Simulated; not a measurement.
# How the magnetic order of NiS melts

NiS, hexagonal, space group P6₃/mmc (No. 194); a = 3.425 Å and c = 5.340 Å. Classical Heisenberg spins (512 of them), simulated by Monte Carlo with exchange couplings computed with PBEsol with a Hubbard term (U − J = 6.0 eV on Ni, a chosen value on which the result depends).

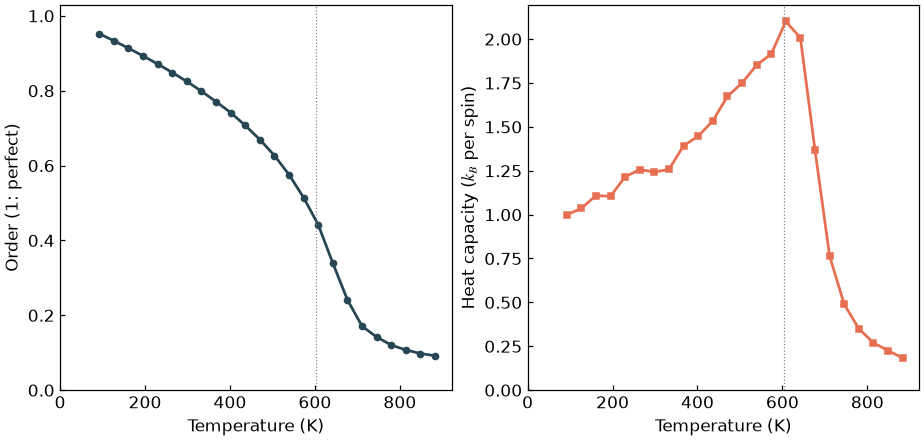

The heat capacity peaks near 603 K, where the antiferromagnetic order breaks down. Mean-field theory with the same couplings puts the transition at 763 K, about 30 % higher, because it leaves out the fluctuations of neighbouring spins. Couplings and temperature belong to the order that was computed; the real material may order differently. Above the peak a little order remains because the simulated piece of crystal is finite, and the scatter of the points is statistical. Towards low temperature the heat capacity tends to one k_B per spin, not to zero: the spins are classical vectors.

Run time: 14 min on 4 threads of Arm Neoverse V1, shared host (SCF, exchange couplings and bands, from a saved state, PBEsol+U, spin-polarised, NiS, 4 atoms, k-mesh 10×10×6, cutoff 420 eV). The earlier runs whose files it reads are not counted.
